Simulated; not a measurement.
# Which axis? Three views of LiC₁₂

LiC₁₂ in the hexagonal space group P6/mmm, a = 4.283 Å and c = 7.117 Å. The picture shows the structure after relaxing cell and atoms with PBEsol.

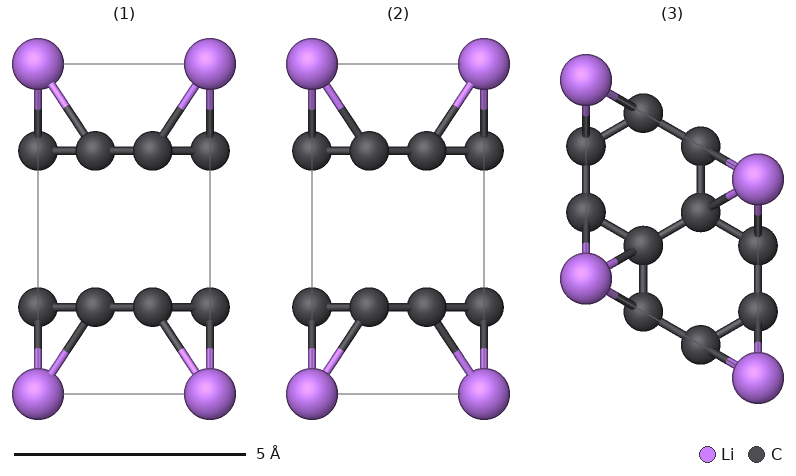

**Which panel looks down c?** Panel (3). Down c the outline of a hexagonal cell is a rhombus with angles of 60° and 120°, 4.28 Å on a side. The other two show rectangles of 3.71 by 7.12 Å, since a and b make an angle of 120° and so one of them is seen foreshortened.

Atoms that lie behind one another merge in such a view: the 28 balls drawn show at 12 places down a, 12 places down b and 14 places down c.

The run says nothing on whether this crystal structure is the stable one.

Cost of the run (cell relaxation, PBEsol, LiC12, 13 atoms, k-mesh 10×10×6, cutoff 420 eV): 7.2 min of wall time on 4 threads of Arm Neoverse N1, overloaded host.
